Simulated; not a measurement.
## Run report: FeI2, single-point calculation (part 1 of 4)

FeI2 (P-3m1, 3 atoms in the cell), computed with DFT PBE+U+J, spin-orbit coupling, plane waves, PAW, U = 3 eV, J = 0.5 eV on Fe atom 1 d.

The structure derives from an entry of the Crystallography Open Database. It belongs to a series of runs on one base structure; here: random orbitals: harmonics, high filling. Figures and captions count atoms from 1; the log counts them from 0 in places.

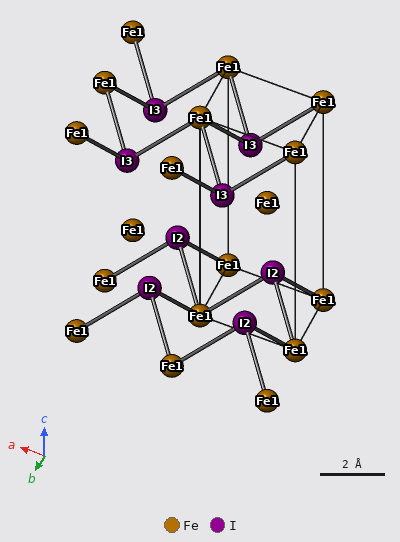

Figure 1. The structure (ball-and-stick view of the cell of the calculation, repeated 2 × 2 × 1, seen at an oblique angle; atoms are numbered from 1 in the order of the input).

**Input**
```yaml
crystal:
  lattice:
    - [4.03999946, 0.0, 0.0]
    - [-2.01999973, 3.49874216, 0.0]
    - [0.0, 0.0, 6.750001]
  atoms:
    - { symbol: Fe, position: [0.0, 0.0, 0.0], spin: 4.0, spin_axis: [1.0, 0.0, 0.0] }
    - { symbol: I, position: [0.3333333333, 0.6666666667, 0.25] }
    - { symbol: I, position: [0.6666666667, 0.3333333333, 0.75] }
basis:
  ecutwfc: 420
  ecutrho_ratio: 4
kpoints:
  mp_grid: { grid: [5, 5, 3] }
hamiltonian:
  xc: pbe
  hubbard:
    sites:
      - { site: 0, l: d, u: 3.0, j: 0.5, starting_ns: [{ occupation_matrix: s0 }] }
    double_counting: amf
    occupation_matrices:
      s0:
        spinor_matrix:
          - [[0.97, 0.0], [0.0, 0.0], [0.0, 0.0], [0.0, 0.0], [0.0, 0.0], [0.0, 0.0], [0.0, 0.0], [0.0, 0.0], [0.0, 0.0], [0.0, 0.0]]
          - [[0.0, 0.0], [0.495, 0.0], [0.0, 0.0], [0.0, 0.0], [0.0, 0.0], [0.0, 0.0], [0.475, 0.0], [0.0, 0.0], [0.0, 0.0], [0.0, 0.0]]
          - [[0.0, 0.0], [0.0, 0.0], [0.495, 0.0], [0.0, 0.0], [0.0, 0.0], [0.0, 0.0], [0.0, 0.0], [0.475, 0.0], [0.0, 0.0], [0.0, 0.0]]
          - [[0.0, 0.0], [0.0, 0.0], [0.0, 0.0], [0.495, 0.0], [0.0, 0.0], [0.0, 0.0], [0.0, 0.0], [0.0, 0.0], [0.475, 0.0], [0.0, 0.0]]
          - [[0.0, 0.0], [0.0, 0.0], [0.0, 0.0], [0.0, 0.0], [0.495, 0.0], [0.0, 0.0], [0.0, 0.0], [0.0, 0.0], [0.0, 0.0], [0.475, 0.0]]
          - [[0.0, 0.0], [0.0, 0.0], [0.0, 0.0], [0.0, 0.0], [0.0, 0.0], [0.97, 0.0], [0.0, 0.0], [0.0, 0.0], [0.0, 0.0], [0.0, 0.0]]
          - [[0.0, 0.0], [0.475, 0.0], [0.0, 0.0], [0.0, 0.0], [0.0, 0.0], [0.0, 0.0], [0.495, 0.0], [0.0, 0.0], [0.0, 0.0], [0.0, 0.0]]
          - [[0.0, 0.0], [0.0, 0.0], [0.475, 0.0], [0.0, 0.0], [0.0, 0.0], [0.0, 0.0], [0.0, 0.0], [0.495, 0.0], [0.0, 0.0], [0.0, 0.0]]
          - [[0.0, 0.0], [0.0, 0.0], [0.0, 0.0], [0.475, 0.0], [0.0, 0.0], [0.0, 0.0], [0.0, 0.0], [0.0, 0.0], [0.495, 0.0], [0.0, 0.0]]
          - [[0.0, 0.0], [0.0, 0.0], [0.0, 0.0], [0.0, 0.0], [0.475, 0.0], [0.0, 0.0], [0.0, 0.0], [0.0, 0.0], [0.0, 0.0], [0.495, 0.0]]
    ns_hold: { iters: 5 }
scf:
  occupations: { method: gaussian, width: 0.05 }
  lower_state_search: "off"
  max_iter: 150
output:
  forces: true
  stress: true
  eigenvalues: true
  populations: true
  hubbard: { sites: [{ site: 0, l: d }] }
  write_density: true
  write_potential: true
  elf: true
  volumetric_format: npy
magnetization:
  noncollinear: true
  spin_orbit: true
```

Machine: 4 threads of Arm Neoverse V2, 24 GiB of memory available, shared host.

Launched with:
```bash
dft run input.yaml --threads 4 --pin off --max-ram 6144MiB --backend cpu --events-out ev --progress --plain --runs-dir out
```

**The program's output**
```
Warning: output.stress: scf.convergence.dr2_threshold = 1e-7 eV (the SCF's general default) is looser than the 3e-10 eV advised for a printed stress (1e-10 eV for each atom of the cell: 3). What an SCF threshold leaves in a stress goes as its square root, and in the free energy as the threshold itself, and one threshold admits the most on a small cell: of the crystals measured, under no hybrid functional and no lock of the moments, on runs that ended without the residual-converged pass, on stresses that held no estimate of that error, the worst erred by over 100 MPa in a component at 1e-7 eV an atom and by under 5 at 1e-10. Set scf.convergence.dr2_threshold to 3e-10 eV or tighter. The threshold is an SCF's pass mark: one that does not reach it within its budget of iterations ends unconverged, or closes short of it on a stop that the run arms, and scf.convergence.dr2_threshold's page says what that costs each kind of run
Fe: projections on atomic orbitals take those of the free atom [Ne] 3s2 3p6 3d6 4s2, of charge +0.00 (hamiltonian.pseudopotentials.projection_atoms); the dataset's partial waves leave at most 1.4e-9 of an orbital's norm unspanned inside its sphere
I: projections on atomic orbitals take those of the free atom [Kr] 4d10 5s2 5p5, of charge +0.00 (hamiltonian.pseudopotentials.projection_atoms); the dataset's partial waves leave at most 1.7e-7 of an orbital's norm unspanned inside its sphere
Engine: dft, aarch64-unknown-linux-gnu
Pseudopotentials: kind: paw_fr
Pseudopotential: Fe, paw_fr, valence charge 16, recommended cutoff 420 eV (normal), Fe.paw#standard-fr
Pseudopotential: I, paw_fr, valence charge 17, recommended cutoff 420 eV (normal), I.paw#standard-fr
Functional definition: PBE
  parameter kappa = 0.804
  parameter beta = 0.06672455060314922
  exchange = pbe_x(kappa = kappa, mu = beta*pi^2/3)
  correlation = pbe_c(beta = beta)
Crystal: 3 atoms, lattice volume = 95.411 Å³
Basis set: ecut = 420 eV, 1883 PW (Γ), exchange–correlation on 60×60×96 points (8 copies of the dense FFT grid, shifted against one another)
Bands: 60, of which v1, the nominal top of the filled ones, is band 50 counted from 1 (49 counted from 0)
Symmetry: 4 space group operations
Magnetic group: BNS 12.58 (UNI 65), of the structure as read, at distance tolerance 4.6e-5 Å
k-points: 24 of 75
Projection manifold: j_resolved (fully-relativistic pseudo-atomic orbitals)
Non-local potential: Fe, projectors of the file, l = 0: 3, l = 1: 4, l = 2: 6, l = 3: 2
Non-local potential: I, projectors of the file, l = 0: 2, l = 1: 4, l = 2: 4, l = 3: 4
PAW form: soft (Blöchl's): semilocal exchange-correlation on the pseudo side does not see the compensation charge
PAW one-centre angular grid: Fe, 590 points (default); XC on 64 Gauss nodes
PAW one-centre angular grid: I, 590 points (default); XC on 96 Gauss nodes
Initial density: superposition of atomic densities (chi_scale 0.1, normalization cell, long waves kept (reshape's long-wave potential 0.11 eV rms))
Starting moments: Σ|m| = 4 μB on 1 of 3 sites
Initial wavefunctions: pseudopotential atomic-orbital guess
Functional: x = pbe(κ = 0.804, μ = 0.2195149727645171), c = pbe(β = 0.06672455060314922)
```

Run time: the run behind this (3 atoms in its input) took 1.7 min of wall time on 4 threads of Arm Neoverse V2. The machine was shared with other jobs. The program was a development build.
